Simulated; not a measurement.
# Run report: ZnCd$_{3}$S$_{4}$, geometry relaxation (part 1 of 2)

System: ZnCd$_{3}$S$_{4}$ (I-42m, 8 atoms in the cell).
Method: DFT PBE, scalar-relativistic, plane waves, PAW, no spin polarisation.

The structure was made by a generator, so it may or may not be a known phase.

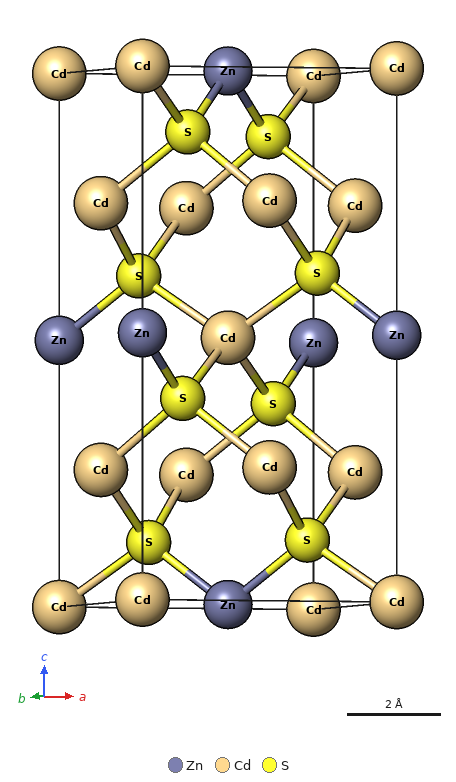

*The starting structure (ball-and-stick view of the cell 2 times as large as that of the calculation, set on its symmetry axes, seen at an oblique angle).*

The input:
```yaml
crystal:
  lattice:
    - [-2.9025839803, 2.9025839803, 5.792359313]
    - [2.9025839803, -2.9025839803, 5.792359313]
    - [2.9025839803, 2.9025839803, -5.792359313]
  atoms:
    - { symbol: Zn, position: [0.5, 0.5, 0.0] }
    - { symbol: Cd, position: [0.75, 0.25, 0.5] }
    - { symbol: Cd, position: [0.25, 0.75, 0.5] }
    - { symbol: Cd, position: [0.0, 0.0, 0.0] }
    - { symbol: S, position: [0.3833528756, 0.8538213669, 0.0] }
    - { symbol: S, position: [0.8538213669, 0.3833528756, 0.0] }
    - { symbol: S, position: [0.6166471244, 0.6166471244, 0.4704684914] }
    - { symbol: S, position: [0.1461786331, 0.1461786331, 0.5295315086] }
basis:
  ecutwfc: 420
kpoints:
  mp_grid: { grid: [8, 8, 8] }
hamiltonian:
  xc: pbe
scf:
  occupations: { method: fixed }
output:
  forces: true
  stress: true
  eigenvalues: true
relax:
  adjacent_minimum: "off"
  f_tol: 0.001
  max_steps: 60
  cell: { stress_tol: 0.01 }
```

Launched with:
```bash
dft run input.yaml --threads 1 --pin off --max-ram 2560MiB --backend cpu --events-out ev --progress --plain --runs-dir out
```

Log:
```
Engine: dft, x86_64-unknown-linux-gnu
Pseudopotentials: kind: paw
Pseudopotential: Zn, paw, valence charge 12, recommended cutoff 420 eV (normal), Zn.paw
Pseudopotential: Cd, paw, valence charge 20, recommended cutoff 420 eV (normal), Cd.paw
Pseudopotential: S, paw, valence charge 6, recommended cutoff 420 eV (normal), S.paw
Functional definition: PBE
  parameter kappa = 0.804
  parameter beta = 0.06672455060314922
  exchange = pbe_x(kappa = kappa, mu = beta*pi^2/3)
  correlation = pbe_c(beta = beta)
Crystal: 8 atoms, lattice volume = 195.202 Å³
Basis set: ecut = 420 eV, 3811 PW (Γ), exchange–correlation on 96×96×96 points (8 copies of the dense FFT grid, shifted against one another)
Bands: 58, of which v1, the nominal top of the filled ones, is band 48 counted from 1 (47 counted from 0)
Symmetry: 8 space group operations
Space group: I-42m (ITA 121), of the structure as read, at distance tolerance 5.8e-5 Å
k-points: 59 of 512 (time reversal used)
Non-local potential: Zn, projectors of the file, l = 0: 2, l = 1: 2, l = 2: 3, l = 3: 1
Non-local potential: Cd, projectors of the file, l = 0: 3, l = 1: 2, l = 2: 2, l = 3: 1
Non-local potential: S, projectors of the file, l = 0: 2, l = 1: 2, l = 2: 2
PAW form: soft (Blöchl's): semilocal exchange-correlation on the pseudo side does not see the compensation charge
PAW one-centre angular grid: Zn, 590 points (default); XC on 64 Gauss nodes
PAW one-centre angular grid: Cd, 590 points (default); XC on 64 Gauss nodes
PAW one-centre angular grid: S, 110 points (default); XC on 64 Gauss nodes
Initial density: superposition of atomic densities (neutral atoms: chi_scale 0, normalization atom), corrected by the library's trained network
Initial wavefunctions: pseudopotential atomic-orbital guess
Functional: x = pbe(κ = 0.804, μ = 0.2195149727645171), c = pbe(β = 0.06672455060314922)
SCF iter   1: F=—  HF=-31696.166124 eV  |F-HF|=—  |Δ(HF+E_count)|=         —  Δρ=6.12e-4  dr2=1.20e-3  ethr=1.77e-3  ⟨swp⟩=5.0  Hψ=10484  notcnv=0  defer=418
preconditioner: auto → Resta (q_TF=auto, 2.424 Å⁻¹)  ε∞=5.1  [insulator: Δε(μ)=1.196 eV  Ē_g=11.074 eV  n_scr=44 (ndim 8)  ℏωp=22.6 eV  f_vac=0.116  ε∞_Penn≈5.1]
SCF iter   2: F=—  HF=-31696.168749 eV  |F-HF|=—  |Δ(HF+E_count)|=   2.63e-3  Δρ=3.46e-4  dr2=3.02e-4  ethr=1.25e-6  ⟨swp⟩=2.9  Hψ=7710  notcnv=0  defer=470
SCF iter   3: F=—  HF=-31696.168889 eV  |F-HF|=—  |Δ(HF+E_count)|=   1.41e-4  Δρ=1.67e-4  dr2=3.67e-5  ethr=3.15e-7  ⟨swp⟩=2.0  Hψ=5389  notcnv=0  defer=462
SCF iter   4: F=—  HF=-31696.168860 eV  |F-HF|=—  |Δ(HF+E_count)|=   2.99e-5  Δρ=7.58e-5  dr2=1.09e-5  ethr=3.83e-8  ⟨swp⟩=2.0  Hψ=4324  notcnv=0  defer=289
SCF iter   5: F=—  HF=-31696.168865 eV  |F-HF|=—  |Δ(HF+E_count)|=   5.68e-6  Δρ=3.76e-5  dr2=3.54e-6  ethr=1.13e-8  ⟨swp⟩=2.0  Hψ=4173  notcnv=0  defer=294
SCF iter   6: F=—  HF=-31696.168870 eV  |F-HF|=—  |Δ(HF+E_count)|=   5.22e-6  Δρ=1.34e-5  dr2=4.39e-7  ethr=3.69e-9  ⟨swp⟩=2.0  Hψ=5330  notcnv=0  defer=309
SCF iter   7: F=-31696.168871 eV  HF=-31696.168871 eV  |F-HF|=6.44e-8  |Δ(HF+E_count)|=   6.97e-7  Δρ=3.82e-6  dr2=3.78e-8  ethr=1.04e-10  ⟨swp⟩=11.9  Hψ=16768  notcnv=0
SCF 1 converged in 7 iterations: F = -31696.168871 eV  dr2 = 3.78e-8
  greatest PAW one-centre occupation: 1.000 electrons in one spin orbital (limit 2), on the Cd atom at site 2 (counted from 0), in its partial waves of l = 0
relax step   1: F+E_penalty+E_count = -31696.16887117 eV  Δ(F+E_penalty+E_count) = +0.000e0 eV  max|allowed force component| = 6.289e-3 eV/Å  Δτ_max = 0.0000 Å  P = +0.025 GPa  Ω = 195.202 Å³  (7 SCF iters, dr2 threshold 1.00e-7 eV, accepted)
Crystal: 8 atoms, lattice volume = 195.258 Å³
Initial density: handed on by an earlier stage of this run
Initial wavefunctions: those handed on with the density
iter 1 solved again at ethr=2.61e-9 eV; its pass at ethr=3.10e-3 eV (dr2=2.51e-6 eV) is discarded
SCF iter   1: F=—  HF=-31696.168860 eV  |F-HF|=—  |Δ(HF+E_count)|=         —  Δρ=3.56e-5  dr2=1.66e-6  ethr=2.61e-9  ⟨swp⟩=2.2  Hψ=12469  notcnv=0  defer=217
preconditioner: auto → Resta (q_TF=auto, 2.424 Å⁻¹)  ε∞=5.2  [insulator: Δε(μ)=1.202 eV  Ē_g=11.057 eV  n_scr=44 (ndim 8)  ℏωp=22.5 eV  f_vac=0.115  ε∞_Penn≈5.2]
SCF iter   2: F=—  HF=-31696.168882 eV  |F-HF|=—  |Δ(HF+E_count)|=   2.28e-5  Δρ=1.74e-5  dr2=5.29e-7  ethr=1.73e-9  ⟨swp⟩=2.0  Hψ=3500  notcnv=0  defer=217
SCF iter   3: F=—  HF=-31696.168883 eV  |F-HF|=—  |Δ(HF+E_count)|=   1.21e-7  Δρ=1.27e-5  dr2=1.81e-7  ethr=5.51e-10  ⟨swp⟩=2.0  Hψ=4229  notcnv=0  defer=217
SCF iter   4: F=—  HF=-31696.168883 eV  |F-HF|=—  |Δ(HF+E_count)|=   7.45e-8  Δρ=2.18e-6  dr2=1.13e-8  ethr=1.89e-10  ⟨swp⟩=2.0  Hψ=4315  notcnv=0  defer=217
SCF iter   5: F=-31696.168883 eV  HF=-31696.168883 eV  |F-HF|=1.04e-9  |Δ(HF+E_count)|=   1.37e-8  Δρ=8.97e-7  dr2=1.36e-9  ethr=2.58e-12  ⟨swp⟩=7.6  Hψ=15167  notcnv=0
SCF 2 converged in 5 iterations: F = -31696.168883 eV  dr2 = 1.36e-9
relax step   2: F+E_penalty+E_count = -31696.16888253 eV  Δ(F+E_penalty+E_count) = -1.136e-5 eV  max|allowed force component| = 2.252e-3 eV/Å  Δτ_max = 0.0007 Å  P = +0.010 GPa  Ω = 195.258 Å³  energy of the carried Pulay correction = -1.419e-5 eV  (5 SCF iters, dr2 threshold 2.47e-9 eV, accepted)
Crystal: 8 atoms, lattice volume = 195.293 Å³
iter 1 solved again at ethr=1.06e-9 eV; its pass at ethr=3.10e-3 eV (dr2=1.02e-6 eV) is discarded
SCF iter   1: F=—  HF=-31696.168855 eV  |F-HF|=—  |Δ(HF+E_count)|=         —  Δρ=2.21e-5  dr2=6.38e-7  ethr=1.06e-9  ⟨swp⟩=2.4  Hψ=12491  notcnv=0  defer=196
preconditioner: auto → Resta (q_TF=auto, 2.424 Å⁻¹)  ε∞=5.2  [insulator: Δε(μ)=1.202 eV  Ē_g=11.056 eV  n_scr=44 (ndim 8)  ℏωp=22.5 eV  f_vac=0.115  ε∞_Penn≈5.2]
SCF iter   2: F=—  HF=-31696.168878 eV  |F-HF|=—  |Δ(HF+E_count)|=   2.32e-5  Δρ=1.06e-5  dr2=1.94e-7  ethr=6.65e-10  ⟨swp⟩=2.0  Hψ=3500  notcnv=0  defer=196
SCF iter   3: F=—  HF=-31696.168878 eV  |F-HF|=—  |Δ(HF+E_count)|=   2.70e-8  Δρ=7.74e-6  dr2=6.68e-8  ethr=2.02e-10  ⟨swp⟩=2.0  Hψ=4230  notcnv=0  defer=196
SCF iter   4: F=—  HF=-31696.168878 eV  |F-HF|=—  |Δ(HF+E_count)|=   3.06e-8  Δρ=1.29e-6  dr2=3.86e-9  ethr=6.96e-11  ⟨swp⟩=2.0  Hψ=4311  notcnv=0  defer=196
SCF iter   5: F=—  HF=-31696.168878 eV  |F-HF|=—  |Δ(HF+E_count)|=   3.35e-9  Δρ=4.84e-7  dr2=3.60e-10  ethr=4.02e-12  ⟨swp⟩=2.0  Hψ=5329  notcnv=0  defer=196
SCF iter   6: F=-31696.168878 eV  HF=-31696.168878 eV  |F-HF|=4.73e-11  |Δ(HF+E_count)|=  3.20e-10  Δρ=1.41e-7  dr2=3.44e-11  ethr=1.00e-12  ⟨swp⟩=7.4  Hψ=14035  notcnv=0
SCF 3 converged in 6 iterations: F = -31696.168878 eV  dr2 = 3.44e-11
relax step   3: F+E_penalty+E_count = -31696.16887803 eV  Δ(F+E_penalty+E_count) = +4.503e-6 eV  max|allowed force component| = 4.124e-4 eV/Å  Δτ_max = 0.0004 Å  P = -0.000 GPa  Ω = 195.293 Å³  energy of the carried Pulay correction = -2.327e-5 eV  (6 SCF iters, dr2 threshold 3.36e-10 eV, accepted)
Initial wavefunctions: pseudopotential atomic-orbital guess (no wavefunctions were taken with the density)
iter 1 solved again at ethr=9.45e-8 eV; its pass at ethr=3.10e-3 eV (dr2=9.07e-5 eV) is discarded
SCF iter   1: F=—  HF=-31696.168912 eV  |F-HF|=—  |Δ(HF+E_count)|=         —  Δρ=1.22e-6  dr2=8.51e-10  ethr=9.45e-8  ⟨swp⟩=3.0  Hψ=19382  notcnv=0  defer=469
eigensolver tolerance schedule: the retry pair's looser diagonalisation over-reported the residual by 106622.54 of it (diagonalisation noise at an unbounded share of the residual, at the tolerance the schedule requests for it); recorded, not acted on — ethr = c·dr2/N_el stays at c = 1.0e-1
preconditioner: auto → Resta (q_TF=auto, 2.424 Å⁻¹)  ε∞=5.2  [insulator: Δε(μ)=1.202 eV  Ē_g=11.067 eV  n_scr=44 (ndim 8)  ℏωp=22.5 eV  f_vac=0.115  ε∞_Penn≈5.2]
SCF iter   2: F=—  HF=-31696.168899 eV  |F-HF|=—  |Δ(HF+E_count)|=   1.32e-5  Δρ=5.08e-7  dr2=1.39e-10  ethr=1.00e-12  ⟨swp⟩=3.4  Hψ=8838  notcnv=0  defer=399
SCF iter   3: F=—  HF=-31696.168899 eV  |F-HF|=—  |Δ(HF+E_count)|=  5.46e-11  Δρ=4.01e-7  dr2=1.54e-10  ethr=1.00e-12  ⟨swp⟩=2.0  Hψ=3632  notcnv=0  defer=399
SCF iter   4: F=—  HF=-31696.168899 eV  |F-HF|=—  |Δ(HF+E_count)|=  7.28e-12  Δρ=9.51e-8  dr2=7.13e-12  ethr=1.00e-12  ⟨swp⟩=2.0  Hψ=3501  notcnv=0  defer=399
SCF iter   5: F=-31696.168899 eV  HF=-31696.168899 eV  |F-HF|=7.28e-12  |Δ(HF+E_count)|=  7.28e-12  Δρ=2.66e-8  dr2=1.15e-12  ethr=1.00e-12  ⟨swp⟩=12.9  Hψ=17751  notcnv=0
SCF 4 converged in 5 iterations: F = -31696.168899 eV  dr2 = 1.15e-12
relax step   4: F+E_penalty+E_count = -31696.16889897 eV  Δ(F+E_penalty+E_count) = -2.094e-5 eV  max|allowed force component| = 4.138e-4 eV/Å  Δτ_max = 0.0000 Å  P = -0.000 GPa  Ω = 195.293 Å³  stress off target by 7.22e-4 GPa  SCF on the basis re-selected at this cell (its energy is not comparable with the rows above)  (5 SCF iters)
```

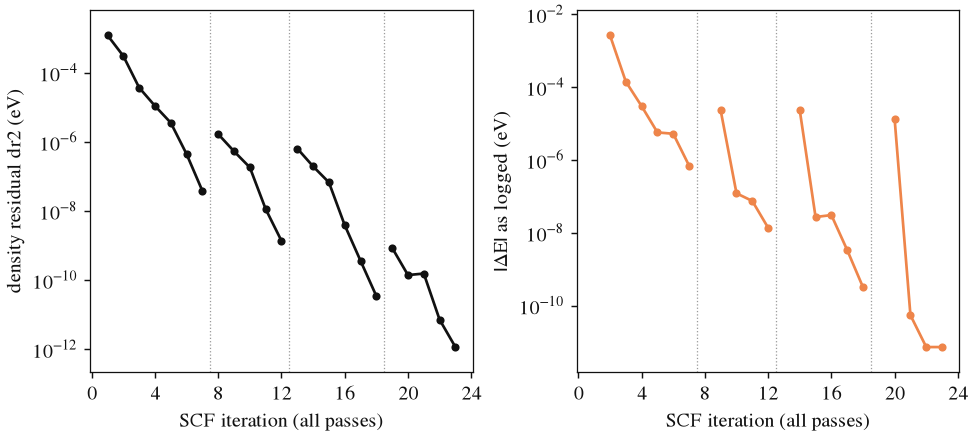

*Convergence of the self-consistent field: density residual dr2 and size of the energy change against the SCF iteration. The dotted lines part the SCF passes of the relaxation: geometry steps, rejected trials and re-solves on a re-selected basis.*

The passes take 7, 5, 6 and 5 iterations.

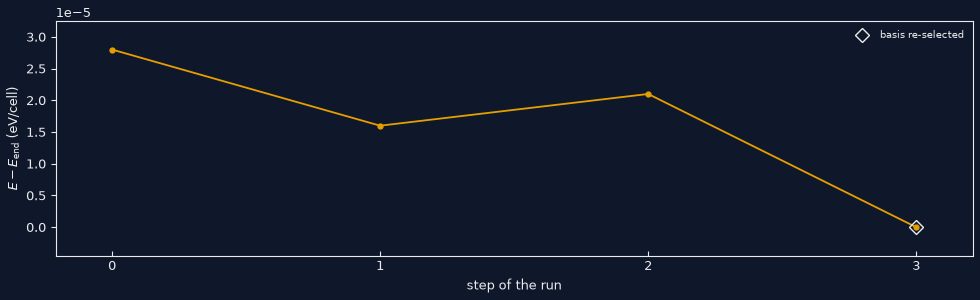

*Progress of the relaxation, step by step (the first geometry is step 0 here and step 1 in the log).*

After 2 geometry steps the energy has fallen by next to nothing (0.0 meV per cell of the calculation). The largest force component goes from 0.0063 to 0.00041 eV/Å. Pressure: 0.03 GPa at the start and 0.00 GPa at the end. No atom moves by more than 0.005 Å relative to the cell. The space group stays I-42m (No. 121). A last SCF at the same geometry on a re-selected plane-wave basis shifts the energy by next to nothing (0.0 meV per cell of the calculation).

Run time: the PBE cell relaxation behind this (8 atoms in its input) needed 2.9 min of wall time on one thread of Intel Xeon Platinum 8488C (Sapphire Rapids), with a peak memory of 0.79 GiB. The host was shared, so the time is rough. The program was a development build.
